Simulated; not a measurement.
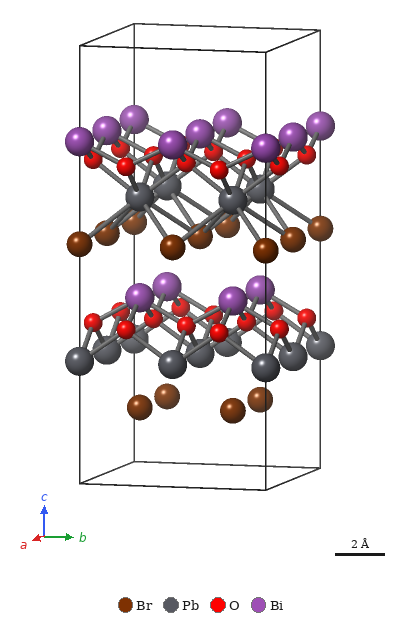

*The input geometry (ball-and-stick view of the 2 × 2 repeat of the cell, with the vacuum cut short, seen slightly off an axis).*

# Single-point calculation, with input and output: BiPbBrO2 (part 1 of 2)

The run: single-point calculation of BiPbBrO2 (slab, 10 atoms in the cell). Method and program: DFT PBE, scalar-relativistic, plane waves, PAW, no spin polarisation.

The structure derives from a Materials Project entry. It belongs to a series of runs on one base structure; here: clean surface. Figures and captions count atoms from 1; the log counts them from 0 in places.

Input file
```yaml
crystal:
  lattice:
    - [4.009902, 0.0, 0.0]
    - [0.0, 4.009902, 0.0]
    - [0.0, 0.0, 28.166466221]
  atoms:
    - { symbol: Br, position: [0.5, 0.5, 0.3017772955] }
    - { symbol: Pb, position: [0.0, 0.0, 0.3758425017] }
    - { symbol: O, position: [0.0, 0.5, 0.4247888541] }
    - { symbol: O, position: [0.5, 0.0, 0.4247888541] }
    - { symbol: Bi, position: [0.5, 0.5, 0.4640229319] }
    - { symbol: Br, position: [0.0, 0.0, 0.5488790426] }
    - { symbol: Pb, position: [0.5, 0.5, 0.6128400509] }
    - { symbol: O, position: [0.5, 0.0, 0.665739806] }
    - { symbol: O, position: [0.0, 0.5, 0.665739806] }
    - { symbol: Bi, position: [0.0, 0.0, 0.7003762126] }
basis:
  ecutwfc: 420.0
  fft_grid_basis: typed
kpoints:
  mp_grid: { grid: [15, 15, 1] }
hamiltonian:
  xc: pbe
  pseudopotentials: { kind: paw }
scf:
  occupations: { method: gaussian, width: 0.05 }
output:
  forces: true
  eigenvalues: true
  band_densities:
    - { e_range: [-2.0, -1.0] }
    - { e_range: [-1.0, -0.5] }
    - { e_range: [-0.5, -0.25] }
    - { e_range: [-0.25, 0.0] }
    - { e_range: [0.0, 0.25] }
    - { e_range: [0.25, 0.5] }
    - { e_range: [0.5, 1.0] }
    - { e_range: [1.0, 1.5] }
  band_residual_tolerance: 1.0e-05
  write_potential: true
  elf: true
  write_density: true
  volumetric_format: npy
efield:
  axis: 3
  dipole_correction: true
  ramp_width: 0.04
checkpoint:
  read: start.run
  write: ck
  compress: false
  write_wavefunctions: false
  write_every: 100000
```

Hardware: 2 threads of Arm Neoverse N1, 98 GiB of memory available, shared host.

Launched with:
```bash
dft run input.yaml --threads 2 --pin off --max-ram 4423MiB --backend cpu --events-out ev --progress --plain --runs-dir out
```

Log
```
Engine: dft, aarch64-unknown-linux-gnu
Pseudopotentials: kind: paw
Pseudopotential: Br, paw, valence charge 7, recommended cutoff 420 eV (normal), Br.paw
Pseudopotential: Pb, paw, valence charge 14, recommended cutoff 420 eV (normal), Pb.paw
Pseudopotential: O, paw, valence charge 6, recommended cutoff 420 eV (normal), O.paw
Pseudopotential: Bi, paw, valence charge 15, recommended cutoff 420 eV (normal), Bi.paw
Functional definition: PBE
  parameter kappa = 0.804
  parameter beta = 0.06672455060314922
  exchange = pbe_x(kappa = kappa, mu = beta*pi^2/3)
  correlation = pbe_c(beta = beta)
Crystal: 10 atoms, lattice volume = 452.897 Å³
Basis set: ecut = 420 eV, 8863 PW (Γ), exchange–correlation on 54×54×384 points (8 copies of the dense FFT grid, shifted against one another)
Bands: 58, of which v1, the nominal top of the filled ones, is band 48 counted from 1 (47 counted from 0)
Symmetry: 8 space group operations
Space group: P4mm (ITA 99), of the structure as read, at distance tolerance 7.7e-5 Å
k-points: 36 of 225
Non-local potential: Br, projectors of the file, l = 0: 2, l = 1: 2, l = 2: 2
Non-local potential: Pb, projectors of the file, l = 0: 2, l = 1: 2, l = 2: 2, l = 3: 2
Non-local potential: O, projectors of the file, l = 0: 2, l = 1: 2, l = 2: 1
Non-local potential: Bi, projectors of the file, l = 0: 2, l = 1: 2, l = 2: 2, l = 3: 2
PAW form: soft (Blöchl's): semilocal exchange-correlation on the pseudo side does not see the compensation charge
PAW one-centre angular grid: Br, 110 points (default); XC on 64 Gauss nodes
PAW one-centre angular grid: Pb, 590 points (default); XC on 64 Gauss nodes
PAW one-centre angular grid: O, 110 points (default); XC on 64 Gauss nodes
PAW one-centre angular grid: Bi, 590 points (default); XC on 64 Gauss nodes
Initial density: read from a saved state, or passed on in memory by an earlier SCF of this step, an earlier step, the calling program or the single point that the run made first
Stability of the state it starts from, as read at its close in the unpolarized treatment: not read negative (Ritz values of 1 − χ₀K, real part plus size of imaginary part, from 1.1 to 1.1, by its mixing steps under the symmetry group of the SCF that read it)
Initial wavefunctions: pseudopotential atomic-orbital guess
Functional: x = pbe(κ = 0.804, μ = 0.2195149727645171), c = pbe(β = 0.06672455060314922)
iter 1 solved again at ethr=2.09e-4 eV; its pass at ethr=3.10e-3 eV (dr2=2.01e-1 eV) is discarded
SCF iter   1: F=—  HF=-56442.288384 eV  |F-HF|=—  |Δ(HF+E_count)|=         —  Δρ=1.29e-3  dr2=1.90e-1  ethr=2.09e-4  p=0.407 e·Å  D=1.63e-1 V/Å  ΔV_dip=-4.58 eV  dr2_dipole=1.49e-1  V_vac-E_F(+/−)=2.92/7.50 eV  ⟨swp⟩=2.2  Hψ=12247  notcnv=0
efield: sawtooth ramp at fractional position 0.9800 (handed on by an earlier solve), width 0.0400; the density the first Hamiltonian is built on has a dipole p = 0.407 e·Å; the dipole correction subtracts the counter field D = 1.63e-1 V/Å, which shifts the + side's vacuum level by -4.58 eV against the − side's; the planar-averaged density in the ramp window peaks in size at 2.7e-6 e/Å³
preconditioner: auto → LDOS  [metal: Δε(μ)=0.005 eV  Ē_g=12.392 eV  σ=0.050 eV  W_gap=0.05  n_scr=70 (ndim 8)  ℏωp=15.2 eV  f_vac=0.498  D(μ)=7.52/eV (n_scr^D=42)  β→1.0]
SCF iter   2: F=—  HF=-56442.284861 eV  |F-HF|=—  |Δ(HF+E_count)|=   3.52e-3  Δρ=3.98e-4  dr2=6.51e-3  ethr=1.98e-4  p=0.417 e·Å  D=1.66e-1 V/Å  ΔV_dip=-4.69 eV  dr2_dipole=4.25e-3  V_vac-E_F(+/−)=2.82/7.51 eV  ⟨swp⟩=2.2  Hψ=2283  notcnv=0  defer=1
SCF iter   3: F=—  HF=-56442.285007 eV  |F-HF|=—  |Δ(HF+E_count)|=   1.46e-4  Δρ=2.70e-4  dr2=5.47e-3  ethr=6.79e-6  p=0.418 e·Å  D=1.67e-1 V/Å  ΔV_dip=-4.71 eV  dr2_dipole=3.83e-3  V_vac-E_F(+/−)=2.80/7.51 eV  ⟨swp⟩=2.0  Hψ=3037  notcnv=0  defer=1
SCF iter   4: F=—  HF=-56442.284873 eV  |F-HF|=—  |Δ(HF+E_count)|=   1.35e-4  Δρ=2.22e-4  dr2=3.79e-3  ethr=5.70e-6  p=0.419 e·Å  D=1.67e-1 V/Å  ΔV_dip=-4.71 eV  dr2_dipole=2.93e-3  V_vac-E_F(+/−)=2.79/7.51 eV  ⟨swp⟩=1.0  Hψ=2086  notcnv=0  defer=1
SCF iter   5: F=—  HF=-56442.284729 eV  |F-HF|=—  |Δ(HF+E_count)|=   1.44e-4  Δρ=1.94e-4  dr2=3.07e-3  ethr=3.95e-6  p=0.421 e·Å  D=1.68e-1 V/Å  ΔV_dip=-4.73 eV  dr2_dipole=2.16e-3  V_vac-E_F(+/−)=2.77/7.51 eV  ⟨swp⟩=1.1  Hψ=2106  notcnv=0  defer=1
SCF iter   6: F=—  HF=-56442.284553 eV  |F-HF|=—  |Δ(HF+E_count)|=   1.76e-4  Δρ=1.30e-4  dr2=1.97e-3  ethr=3.19e-6  p=0.422 e·Å  D=1.69e-1 V/Å  ΔV_dip=-4.75 eV  dr2_dipole=1.58e-3  V_vac-E_F(+/−)=2.76/7.51 eV  ⟨swp⟩=1.1  Hψ=2097  notcnv=0  defer=1
SCF iter   7: F=—  HF=-56442.284420 eV  |F-HF|=—  |Δ(HF+E_count)|=   1.32e-4  Δρ=9.40e-5  dr2=1.18e-3  ethr=2.05e-6  p=0.424 e·Å  D=1.69e-1 V/Å  ΔV_dip=-4.77 eV  dr2_dipole=9.50e-4  V_vac-E_F(+/−)=2.74/7.51 eV  ⟨swp⟩=1.1  Hψ=2174  notcnv=0  defer=2
SCF iter   8: F=—  HF=-56442.284338 eV  |F-HF|=—  |Δ(HF+E_count)|=   8.24e-5  Δρ=5.45e-5  dr2=4.22e-4  ethr=1.23e-6  p=0.426 e·Å  D=1.70e-1 V/Å  ΔV_dip=-4.79 eV  dr2_dipole=3.47e-4  V_vac-E_F(+/−)=2.72/7.51 eV  ⟨swp⟩=1.2  Hψ=2156  notcnv=0  defer=2
SCF iter   9: F=—  HF=-56442.284312 eV  |F-HF|=—  |Δ(HF+E_count)|=   2.60e-5  Δρ=1.05e-5  dr2=1.34e-5  ethr=4.39e-7  p=0.427 e·Å  D=1.71e-1 V/Å  ΔV_dip=-4.81 eV  dr2_dipole=1.17e-5  V_vac-E_F(+/−)=2.70/7.51 eV  ⟨swp⟩=1.2  Hψ=2115  notcnv=0  defer=2
SCF iter  10: F=—  HF=-56442.284690 eV  |F-HF|=—  |Δ(HF+E_count)|=   3.78e-4  Δρ=8.52e-6  dr2=1.61e-6  ethr=1.40e-8  p=0.427 e·Å  D=1.71e-1 V/Å  ΔV_dip=-4.81 eV  dr2_dipole=6.34e-7  V_vac-E_F(+/−)=2.70/7.51 eV  ⟨swp⟩=2.0  Hψ=2636  notcnv=0  defer=2
SCF iter  11: F=—  HF=-56442.284690 eV  |F-HF|=—  |Δ(HF+E_count)|=   1.65e-8  Δρ=4.62e-6  dr2=1.56e-6  ethr=1.68e-9  p=0.427 e·Å  D=1.71e-1 V/Å  ΔV_dip=-4.81 eV  dr2_dipole=1.26e-6  V_vac-E_F(+/−)=2.70/7.51 eV  ⟨swp⟩=2.0  Hψ=2457  notcnv=0  defer=2
SCF iter  12: F=—  HF=-56442.284690 eV  |F-HF|=—  |Δ(HF+E_count)|=   3.29e-8  Δρ=2.31e-6  dr2=1.88e-7  ethr=1.62e-9  p=0.427 e·Å  D=1.71e-1 V/Å  ΔV_dip=-4.81 eV  dr2_dipole=1.17e-7  V_vac-E_F(+/−)=2.70/7.51 eV  ⟨swp⟩=1.1  Hψ=2085  notcnv=0  defer=2
SCF iter  13: F=-56442.284690 eV  HF=-56442.284690 eV  |F-HF|=1.42e-7  |Δ(HF+E_count)|=   2.53e-8  Δρ=1.17e-6  dr2=9.42e-8  ethr=1.04e-10  p=0.427 e·Å  D=1.71e-1 V/Å  ΔV_dip=-4.81 eV  dr2_dipole=6.88e-8  V_vac-E_F(+/−)=2.70/7.51 eV  ⟨swp⟩=20.2  Hψ=20104  notcnv=0
SCF 1 converged in 13 iterations: F = -56442.284690 eV  dr2 = 9.42e-8
  greatest PAW one-centre occupation: 0.992 electrons in one spin orbital (limit 2), on the Bi atom at site 9 (counted from 0), in its partial waves of l = 2
```

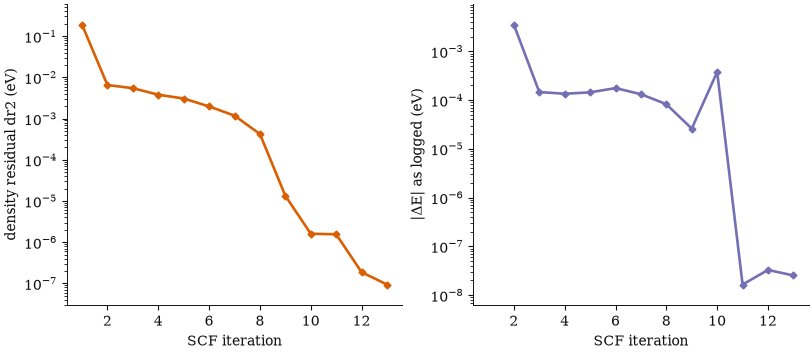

*Convergence of the self-consistent field: density residual dr2 and size of the energy change against the SCF iteration.*

The residual falls at every step.

```
WARN: The output density's exchange-correlation potential varies sharply where the density is thin. Do not read a vacuum level from v_tot or v_xc, or from such a field of the output density. On a cell that repeats whose density bears no net charge and no dipole along the vacuum's axis use v_es (v_loc + v_h of the components); under efield.dipole_correction with no amplitude use v_es + v_field, which holds any external_charges[].barrier, or the levels of the report's work_function block, which leave it out; under a non-zero efield.amplitude the vacuum is tilted and has no level; on a cell that repeats and bears such a dipole with no correction it is tilted too, and efield.dipole_correction with no amplitude gives each side of its ramp a level where efield: is served; in a cell that repeats whose density bears a net charge (total_charge, or a fill off its count) it is curved and has none; of a slab under crystal.periodic whose density bears no net charge use v_es, which has a level on each side, short of where the two are joined; of another it falls or rises all the way out and has none; of a slab beside external_charges read slab_vacuum_level instead, which it has where they leave it neutral. The grid or the basis barely resolves most such structure, and the values can differ between equally converged runs; as a rule a tighter scf.convergence.dr2_threshold does not remove it. Where the density itself ripples (under the LDA too) a higher basis.ecutwfc lessens it. The files hold the spikes' plane waves up to the density's cutoff. Files: v_tot_of_output_density and the like, and their columns of v_z.tsv (output.write_potential); v_xc_of_output_density and the like, and their columns of v_comp_z.tsv (output.write_potential_components). Measured: with its Gaussian average of σ = 0.25 Å subtracted twice, the exchange-correlation potential is over 0.1 eV at 7 of the grid points where the equally averaged density (valence and model cores) is under 1e-3 e/Å³, and 0.312 eV at the most among them, at an averaged density of 9.9e-4 e/Å³. The input density's (outcome.potential() and, of a run that writes arrays, v_tot and v_xc) is over 0.1 eV, so measured, at 13 points of its own thin density, 0.312 eV at the most. See output.write_potential in the manual, Limitations
SCF converged after 13 iterations
Free energy (F): -56442.284690 eV
Harris-Foulkes:  -56442.284690 eV  (|F-HF|=1.42e-7)
Internal energy: -56442.275204 eV  (E = F + TS)
E sigma→0 (E₀):  -56442.279947 eV
Entropy (-TS):   -0.009486 eV (-0.949 meV/atom)
Fermi energy:    1.283237 eV
Dipole field:    D = 0.170524 V/Å  (p = 0.426800 e·Å, saw-weighted, corrected)
Work function:   Φ+ = 2.7044 eV   Φ− = 7.5075 eV
Levels:          The Fermi level and band energies are counted from a zero that moves with the ramp; work functions are not
```

The run behind this (10 atoms in its input) needed 2.5 min (wall time) on 2 threads of Arm Neoverse N1. The machine was shared, and the program was a development build.
